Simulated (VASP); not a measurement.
# Band structure of W

Tungsten (W) in the cubic space group Im3̄m; a = 3.122 Å. These bands were calculated in VASP with the LDA functional (17 × 17 × 17 k-points). Zero is the Fermi level.

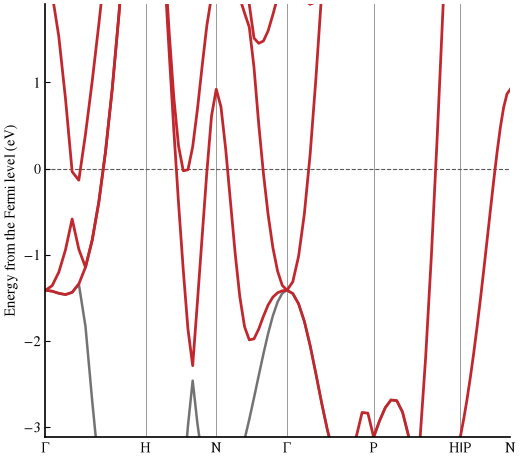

There is no gap: three bands pass through the Fermi level on the path. The lowest of them runs from −3.62 eV between P and Γ (about 27 % of the way from P) to 5.36 eV at H. Another, higher up, runs from −1.41 eV at Γ to 5.36 eV at H. No spin–orbit coupling is included, which for W changes the bands noticeably.

Cost of the run (VASP, SCF and bands, LDA, W, 1 atom, k-mesh 17×17×17, cutoff 400 eV): 5.8 s of wall time on 2 MPI ranks of Intel Xeon 6975P-C (Granite Rapids), shared host.
